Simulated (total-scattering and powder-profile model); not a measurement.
# MnSe on a powder diffractometer, simulated

MnSe, cubic, space group Fm3̄m (No. 225), a = 5.440 Å. The scan is simulated, not measured: kinematic lines for Cu Kα₁ and Kα₂ radiation, an instrument's peak width, crystallites of 60 nm and a microstrain of 0.05 %, a background and counting noise; each point is the mean of six steps.

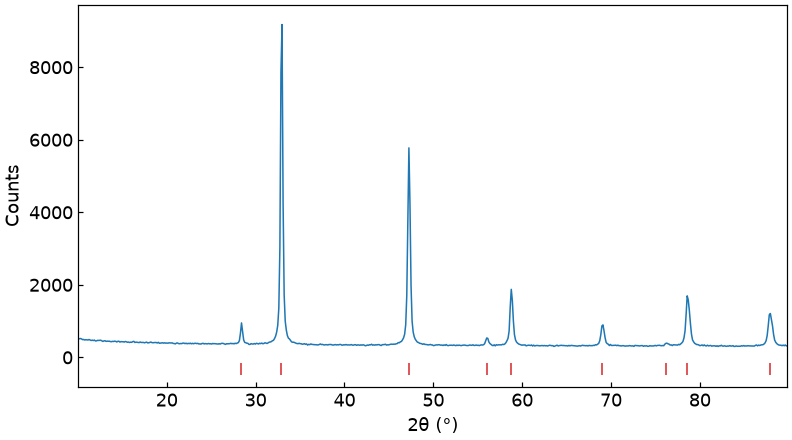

The ticks mark the lines that reach 0.4 % of the strongest; all seven that reach 3 % of the strongest form maxima of their own. The highest peak, at 32.92°, is (200) with d = 2.720 Å. Kα₂ sets a second peak of half the height beside each line, 0.27° higher for (422) at 87.8°, where a line is 0.37° wide, so that the two merge.
